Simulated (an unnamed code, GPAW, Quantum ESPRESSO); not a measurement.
# Bands by layer and vacuum level of monolayer T-PbI2, part 4 of 7

Wanted: the bands by layer, the work function or ionisation potential, and valence spectra of monolayer T-PbI2. Spin–orbit coupling is left out of the bands unless a step names it.

unnamed code, Quantum ESPRESSO 7.5 and GPAW 26.7.0; DFT, LDA, plane-wave PAW, default files, scalar-relativistic (the session's first sound run).

So far, gap on the k-mesh (eV): step 2 (the crystal that the slab is cut from) 2.18; step 3 (relaxing the atoms) 2.21; step 4 (bands by layer) 2.21.

## 5. Quantum ESPRESSO: self-consistent run

This step: DFT, LDA, plane waves, ultrasoft GBRV pseudopotentials, scalar-relativistic (Quantum ESPRESSO 7.5).

The main run's cell is run in Quantum ESPRESSO, with other potentials, to see which digits hang on the program.

Input file scf.in:

```
&control
  calculation = 'scf'
  prefix = 'pes'
  outdir = './tmp'
  pseudo_dir = './pp'
  tprnfor = .true.
/
&system
  ibrav = 0
  nat = 3
  ntyp = 2
  ecutwfc = 40.0
  ecutrho = 200.0
  occupations = 'smearing'
  nbnd = 23
  smearing = 'fd'
  degauss = 0.00147
/
&electrons
  conv_thr = 3e-09
  mixing_beta = 0.3
  electron_maxstep = 120
  mixing_mode = 'local-TF'
/
ATOMIC_SPECIES
I 126.9045 i_lda_v1.uspp.F.UPF
Pb 207.2000 pb_lda_v1.uspp.F.UPF
CELL_PARAMETERS angstrom
 4.631695548 0.000000000 0.000000000
 -2.315847774 4.011166007 0.000000000
 0.000000000 0.000000000 18.718766389
ATOMIC_POSITIONS crystal
I 0.000000000 0.000000000 0.592935169
Pb 0.666666667 0.333333333 0.499995757
I 0.333333333 0.666666667 0.407056345
K_POINTS automatic
6 6 1 0 0 0
```

Launch:

```console
> OMP_NUM_THREADS=1 mpirun -n 8 pw.x -nk 4 -in scf.in > scf.out
```

What it wrote:

```text
Program PWSCF v.7.5 starts

     This program is part of the open-source Quantum ESPRESSO suite
     for quantum simulation of materials; please cite
         "P. Giannozzi et al., J. Phys.:Condens. Matter 21 395502 (2009);
         "P. Giannozzi et al., J. Phys.:Condens. Matter 29 465901 (2017);
         "P. Giannozzi et al., J. Chem. Phys. 152 154105 (2020);
          URL
     in publications or presentations arising from this work. More details at

     Parallel version (MPI & OpenMP), running on       8 processor cores
     Number of MPI processes:                 8
     Threads/MPI process:                     1

     MPI processes distributed on     1 nodes
     69830 MiB available memory on the printing compute node when the environment starts

     Current dimensions of program PWSCF are:
     Max number of different atomic species (ntypx) = 10
     Max number of k-points (npk) =  40000
     Max angular momentum in pseudopotentials (lmaxx) =  4
     Message from routine setup:
     using ibrav=0 with symmetry is DISCOURAGED, use correct ibrav instead

     K-points division:     npool     =       4
     R & G space division:  proc/nbgrp/npool/nimage =       2
     Subspace diagonalization in iterative solution of the eigenvalue problem:
     a serial algorithm will be used

     Parallelization info
     --------------------
     sticks:   dense  smooth     PW     G-vecs:    dense   smooth      PW
     Min         528     423    125                56022    40177    6271
     Max         529     424    128                56025    40192    6274
     Sum        1057     847    253               112047    80369   12545

     Using Slab Decomposition

     bravais-lattice index     =            0
     lattice parameter (alat)  =       8.7526  a.u.
     unit-cell volume          =    2346.8453 (a.u.)^3
     number of atoms/cell      =            3
     number of atomic types    =            2
     number of electrons       =        28.00
     number of Kohn-Sham states=           23
     kinetic-energy cutoff     =      40.0000  Ry
     charge density cutoff     =     200.0000  Ry
     scf convergence threshold =      3.0E-09
     mixing beta               =       0.3000
     number of iterations used =            8  local-TF  mixing
     Exchange-correlation= SLA  PZ   NOGX NOGC
                           (   1   1   0   0   0   0   0)

     celldm(1)=   8.752636  celldm(2)=   0.000000  celldm(3)=   0.000000
     celldm(4)=   0.000000  celldm(5)=   0.000000  celldm(6)=   0.000000

     crystal axes: (cart. coord. in units of alat)
               a(1) = (   1.000000   0.000000   0.000000 )
               a(2) = (  -0.500000   0.866025   0.000000 )
               a(3) = (   0.000000   0.000000   4.041450 )

     reciprocal axes: (cart. coord. in units 2 pi/alat)
               b(1) = (  1.000000  0.577350 -0.000000 )
               b(2) = (  0.000000  1.154701  0.000000 )
               b(3) = (  0.000000 -0.000000  0.247436 )

     PseudoPot. # 1 for I  read from file:
     ./pp/i_lda_v1.uspp.F.UPF
     Pseudo is Ultrasoft + core correction, Zval =  7.0
     Generated by new atomic code, or converted to UPF format
     Using radial grid of  893 points,  6 beta functions with:
                l(1) =   0
                l(2) =   0
                l(3) =   1
                l(4) =   1
                l(5) =   2
                l(6) =   2
     Q(r) pseudized with  8 coefficients,  rinner =    1.500   1.500   1.500
                                                       1.500   1.500

     PseudoPot. # 2 for Pb read from file:
     ./pp/pb_lda_v1.uspp.F.UPF
     Pseudo is Ultrasoft + core correction, Zval = 14.0
     Generated by new atomic code, or converted to UPF format
     Using radial grid of  899 points,  6 beta functions with:
                l(1) =   0
                l(2) =   0
                l(3) =   1
                l(4) =   1
                l(5) =   2
                l(6) =   2
     Q(r) pseudized with  6 coefficients,  rinner =    1.000   1.000   1.000
                                                       1.000   1.000

     atomic species   valence    mass     pseudopotential
     I                 7.00   126.90450     I ( 1.00)
     Pb               14.00   207.20000     Pb( 1.00)

     12 Sym. Ops., with inversion, found ( 6 have fractional translation)

   Cartesian axes

     site n.     atom                  positions (alat units)
         1        I      tau(   1) = (   0.0000000   0.0000000   2.3963179  )
         2        Pb     tau(   2) = (   0.5000000   0.2886751   2.0207079  )
         3        I      tau(   3) = (  -0.0000000   0.5773503   1.6450979  )

     number of k points=     7  Fermi-Dirac smearing, width (Ry)=  0.0015
                       cart. coord. in units 2pi/alat
        k(    1) = (   0.0000000   0.0000000   0.0000000), wk =   0.0555556
        k(    2) = (   0.0000000   0.1924501   0.0000000), wk =   0.3333333
        k(    3) = (   0.0000000   0.3849002   0.0000000), wk =   0.3333333
        k(    4) = (   0.0000000  -0.5773503   0.0000000), wk =   0.1666667
        k(    5) = (   0.1666667   0.2886751   0.0000000), wk =   0.3333333
        k(    6) = (   0.1666667   0.4811252   0.0000000), wk =   0.6666667
        k(    7) = (   0.3333333   0.5773503   0.0000000), wk =   0.1111111

     Dense  grid:   112047 G-vectors     FFT dimensions: (  45,  45, 160)

     Smooth grid:    80369 G-vectors     FFT dimensions: (  36,  36, 144)

     Check: negative core charge=   -0.000004

     Initial potential from superposition of free atoms

     starting charge      27.9980, renormalised to      28.0000

     negative rho (up, down):  1.720E-02 0.000E+00
     Starting wfcs are   17 randomized atomic wfcs +    6 random wfcs

     Self-consistent Calculation

     iteration #  1     ecut=    40.00 Ry     beta= 0.30
     Davidson diagonalization with overlap
     ethr =  1.00E-02,  avg # of iterations =  8.1

     Threshold (ethr) on eigenvalues was too large:
     Diagonalizing with lowered threshold

     Davidson diagonalization with overlap
     ethr =  1.58E-04,  avg # of iterations =  5.7

     negative rho (up, down):  1.654E-02 0.000E+00

     total energy              =    -293.53994144 Ry
     estimated scf accuracy    <       0.04300455 Ry

     iteration #  2     ecut=    40.00 Ry     beta= 0.30
     Davidson diagonalization with overlap
     ethr =  1.54E-04,  avg # of iterations =  1.0

     negative rho (up, down):  1.550E-02 0.000E+00

     total energy              =    -293.52852160 Ry
     estimated scf accuracy    <       0.02677377 Ry

     iteration #  3     ecut=    40.00 Ry     beta= 0.30
     Davidson diagonalization with overlap
     ethr =  9.56E-05,  avg # of iterations =  2.0

     negative rho (up, down):  1.668E-02 0.000E+00

     total energy              =    -293.53240325 Ry
     estimated scf accuracy    <       0.00091153 Ry

     iteration #  4     ecut=    40.00 Ry     beta= 0.30
     Davidson diagonalization with overlap
     ethr =  3.26E-06,  avg # of iterations =  7.0

     negative rho (up, down):  1.768E-02 0.000E+00

     total energy              =    -293.53238724 Ry
     estimated scf accuracy    <       0.00018382 Ry

     iteration #  5     ecut=    40.00 Ry     beta= 0.30
     Davidson diagonalization with overlap
     ethr =  6.57E-07,  avg # of iterations =  7.3

     negative rho (up, down):  1.767E-02 0.000E+00

     total energy              =    -293.53247071 Ry
     estimated scf accuracy    <       0.00003774 Ry

     iteration #  6     ecut=    40.00 Ry     beta= 0.30
     Davidson diagonalization with overlap
     ethr =  1.35E-07,  avg # of iterations =  1.7

     negative rho (up, down):  1.772E-02 0.000E+00

     total energy              =    -293.53247156 Ry
     estimated scf accuracy    <       0.00001816 Ry

     iteration #  7     ecut=    40.00 Ry     beta= 0.30
     Davidson diagonalization with overlap
     ethr =  6.48E-08,  avg # of iterations =  2.1

     negative rho (up, down):  1.722E-02 0.000E+00

     total energy              =    -293.53246749 Ry
     estimated scf accuracy    <       0.00000662 Ry

     iteration #  8     ecut=    40.00 Ry     beta= 0.30
     Davidson diagonalization with overlap
     ethr =  2.37E-08,  avg # of iterations =  3.1

     negative rho (up, down):  1.700E-02 0.000E+00

     total energy              =    -293.53246714 Ry
     estimated scf accuracy    <       0.00000132 Ry

     iteration #  9     ecut=    40.00 Ry     beta= 0.30
     Davidson diagonalization with overlap
     ethr =  4.71E-09,  avg # of iterations =  8.6

     negative rho (up, down):  1.666E-02 0.000E+00

     total energy              =    -293.53246738 Ry
     estimated scf accuracy    <       0.00000115 Ry

     iteration # 10     ecut=    40.00 Ry     beta= 0.30
     Davidson diagonalization with overlap
     ethr =  4.12E-09,  avg # of iterations =  1.9

     negative rho (up, down):  1.664E-02 0.000E+00

     total energy              =    -293.53246749 Ry
     estimated scf accuracy    <       0.00000006 Ry

     iteration # 11     ecut=    40.00 Ry     beta= 0.30
     Davidson diagonalization with overlap
     ethr =  2.00E-10,  avg # of iterations =  3.9

     negative rho (up, down):  1.659E-02 0.000E+00

     total energy              =    -293.53246750 Ry
     estimated scf accuracy    <       0.00000003 Ry

     iteration # 12     ecut=    40.00 Ry     beta= 0.30
     Davidson diagonalization with overlap
     ethr =  1.02E-10,  avg # of iterations =  3.0

     negative rho (up, down):  1.658E-02 0.000E+00

     End of self-consistent calculation

          k = 0.0000 0.0000 0.0000 ( 10061 PWs)   bands (ev):

   -18.7326 -18.7326 -18.7175 -18.7016 -18.7016 -14.9908 -14.3540  -9.5099
    -3.9550  -3.9550  -3.8491  -3.6727  -3.6727  -3.4801  -0.7930   0.3489
     0.3489   2.6705   3.0771   3.4761   4.4213   4.7250   4.7250

          k = 0.0000 0.1925 0.0000 ( 10005 PWs)   bands (ev):

   -18.7449 -18.7310 -18.7145 -18.7023 -18.6989 -14.8716 -14.2936  -9.6813
    -4.7800  -4.3032  -4.1723  -3.8109  -3.5957  -3.0585  -0.2169   0.5261
     0.6578   3.0870   3.1576   3.7249   3.9829   4.6634   4.8192

          k = 0.0000 0.3849 0.0000 ( 10031 PWs)   bands (ev):

   -18.7694 -18.7294 -18.7113 -18.7010 -18.6918 -14.5805 -14.1929 -10.0858
    -5.6130  -4.7393  -4.6139  -3.7419  -3.6382  -3.2895   0.1282   1.1292
     1.4501   2.9671   3.6404   4.0175   4.5926   4.8532   5.3782

          k = 0.0000-0.5774 0.0000 ( 10040 PWs)   bands (ev):

   -18.7815 -18.7292 -18.7114 -18.6987 -18.6877 -14.3694 -14.1871 -10.3200
    -5.9344  -4.9132  -4.6775  -3.7231  -3.6793  -3.5397   0.2262   1.2873
     1.6642   2.7512   4.6304   4.6551   4.9071   5.2413   5.3867

          k = 0.1667 0.2887 0.0000 ( 10023 PWs)   bands (ev):

   -18.7594 -18.7334 -18.7104 -18.7029 -18.6941 -14.6639 -14.2119  -9.9734
    -5.2482  -5.0775  -4.2898  -3.9089  -3.6517  -3.0176   0.3751   0.8089
     1.1611   3.2246   3.6232   3.8169   4.0726   4.5445   5.2073

          k = 0.1667 0.4811 0.0000 ( 10031 PWs)   bands (ev):

   -18.7720 -18.7377 -18.7082 -18.7001 -18.6908 -14.3852 -14.1700 -10.3092
    -5.7457  -5.2657  -4.7779  -3.9085  -3.6616  -3.1376   0.7473   1.1249
     1.5711   3.1748   4.1987   4.4902   4.6298   5.1459   5.3819

          k = 0.3333 0.5774 0.0000 ( 10023 PWs)   bands (ev):

   -18.7573 -18.7573 -18.7042 -18.6966 -18.6966 -14.2190 -14.2190 -10.4237
    -5.5636  -5.5636  -5.2109  -3.7949  -3.7949  -2.9978   1.2350   1.2350
     1.6039   3.9015   4.2972   4.2972   4.7514   5.4202   5.4202

     the Fermi energy is    -2.0678 ev

!    total energy              =    -293.53246750 Ry
     estimated scf accuracy    <          1.5E-09 Ry
     smearing contrib. (-TS)   =       0.00000000 Ry
     internal energy E=F+TS    =    -293.53246750 Ry

     The total energy is F=E-TS. E is the sum of the following terms:
     one-electron contribution =    -542.30702540 Ry
     hartree contribution      =     278.79567959 Ry
     xc contribution           =    -157.94094132 Ry
     ewald contribution        =     127.91981962 Ry

     convergence has been achieved in  12 iterations

     negative rho (up, down):  1.658E-02 0.000E+00

     Forces acting on atoms (cartesian axes, Ry/au):

     atom    1 type  1   force =     0.00000000   -0.00000000    0.00241402
     atom    2 type  2   force =     0.00000000    0.00000000    0.00000000
     atom    3 type  1   force =     0.00000000    0.00000000   -0.00241402

     Total force =     0.003414     Total SCF correction =     0.000048

     XML data file, charge density, pseudopotentials, collected wavefunctions

     Called by init_run:

     Called by electrons:

     Called by c_bands:

     Called by *egterg:

     Called by h_psi:

     General routines

     Parallel routines

=------------------------------------------------------------------------------=
   JOB DONE.
=------------------------------------------------------------------------------=
```

Numbers from this step:

```
free energy       : -3993.7127 eV
Fermi energy      : -2.068 eV
gap on the k-mesh : 2.205 eV
```

## 6. Quantum ESPRESSO: planar potential

pp.x writes the bare plus Hartree potential and average.x takes its planar mean, whose flat part in the vacuum is the vacuum level.

Input file pp.in:

```
&inputpp
  prefix = 'pes'
  outdir = './tmp'
  filplot = 'v.dat'
  plot_num = 11
/
```

Input file average.in:

```
1
v.dat
1.0
400
3
3.779
```

Launch:

```console
> OMP_NUM_THREADS=1 pp.x -in pp.in > pp.out
> OMP_NUM_THREADS=1 average.x < average.in > average.out
```

What it wrote:

```text
[banner, memory and clock lines left out]
Program POST-PROC v.7.5 starts

          URL

     ./tmp/pes.save/

     IMPORTANT: XC functional enforced from input :
     Exchange-correlation= PZ
                           (   1   1   0   0   0   0   0)
     Any further DFT definition will be discarded
     Please, verify this is what you really want

     G-vector sticks info

     Check: negative core charge=   -0.000004

     negative rho (up, down):  1.658E-02 0.000E+00

     Calling punch_plot, plot_num =  11
     Writing data to file  v.dat
     Message from routine chdens:
     namelist plot not found or invalid, exiting
```

Numbers from this step:

| Property | Result |
| --- | --- |
| ionisation potential, upper face | 6.574 eV |
| upper vacuum level less the lowest empty level (Kohn–Sham affinity) | 4.369 eV |
| ionisation potential, lower face | 6.574 eV |

From the valence-band maximum. The planar mean, electrostatic potential by z:

| z (Å) | planar mean, electrostatic potential (eV) |
| --- | --- |
| 0 | 6.57 |
| 1 | 6.57 |
| 2 | 6.57 |
| 3 | 6.57 |
| 4 | 6.57 |
| 5 | 6.56 |
| 6 | 6.21 |
| 7 | -0.475 |
| 8 | -5.43 |
| 9 | -4.69 |
| 10 | -2.13 |
| 11 | -7.55 |
| 12 | 3.41 |
| 13 | 6.42 |
| 14 | 6.57 |
| 15 | 6.57 |
| 16 | 6.57 |
| 17 | 6.57 |
| 18 | 6.57 |

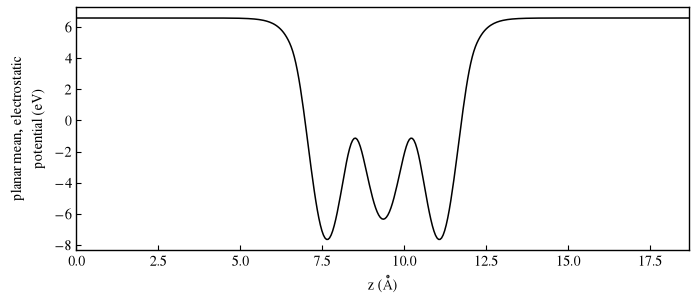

Planar mean, electrostatic potential, plotted against z.

(Continued in part 5 of 7.)

[Logs are printed without paths, hosts, clocks, repeated set-up lines and the standing remarks that a program may print on its own settings, such as how far it seeks lower states.]

[Hosts, paths, dates, database ids (printed as entryN), source tags and the programs' standing remarks are cut or masked in the printed files.]

[Maps of the electrostatic potential energy from the unnamed code leave out the sawtooth potential of an applied field or a dipole correction, so their vacuum need not be flat; work functions include it.]
